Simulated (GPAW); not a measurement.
# What local fields do to AlN

AlN in the cubic space group F4̄3m; a = 4.368 Å. GPAW computed the response with PBE, in the random-phase approximation with local fields, on a mesh of 14 × 14 × 14 k-points, with Lorentzian lines of 0.30 eV full width, widened afterwards by a Gaussian of 0.43 eV to dampen the ripples of the k-mesh.

An outer field makes the electrons answer unevenly within the cell, and that unevenness acts back on them. Leaving it out gives the dashed curve.

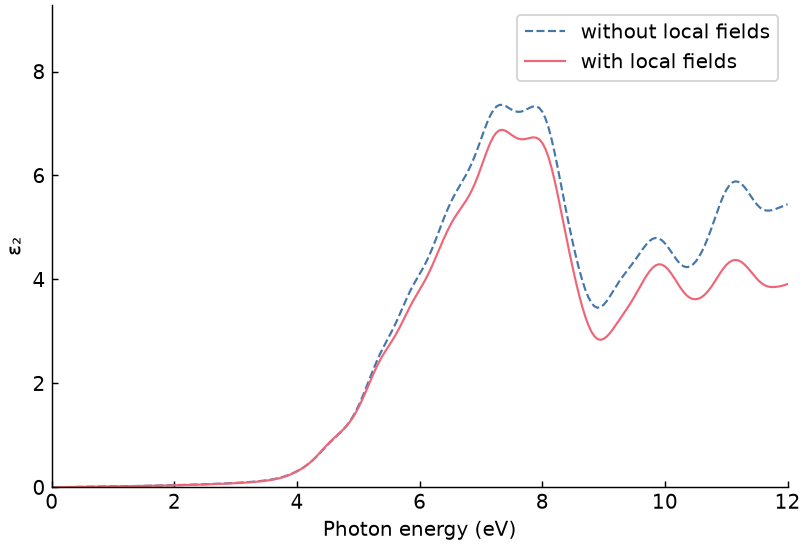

Local fields take the electrons' dielectric constant ε∞ from 4.72 to 4.42, a change of −6.3 %. Over the range shown they shrink the area under ε₂ by 13 %. The tallest peak of ε₂ stays near 7.4 eV while its height goes from 7.36 to 6.88.

Weak waves in the curves can still stem from the k-mesh. The attraction between electron and hole is left out; it would move strength to lower energies. The smallest gap of all, 3.28 eV on the mesh, is indirect; the weak absorption that sets in there needs phonons and is missing here. PBE as a rule gives too small gaps, so direct absorption probably starts at a higher energy in the real crystal. This is not the usual form of AlN, which has the space group P6₃mc.

Wall times in the study that this comes from, which may hold more runs than are used here (GPAW, PBE, AlN, 2 atoms, cutoff 500 eV), all on 1 thread of Arm Neoverse V1, shared host:

| run | k-mesh | local-field cutoff | wall time |
| --- | --- | --- | --- |
| SCF | 9×9×9 | – | 4.1 s |
| states at fixed density | 14×14×14 | – | 15 s |
| dielectric function | 14×14×14 | 50 eV | 3.5 s |

Each time is that of one step. Some steps read the files of earlier runs, which need not all be listed here.
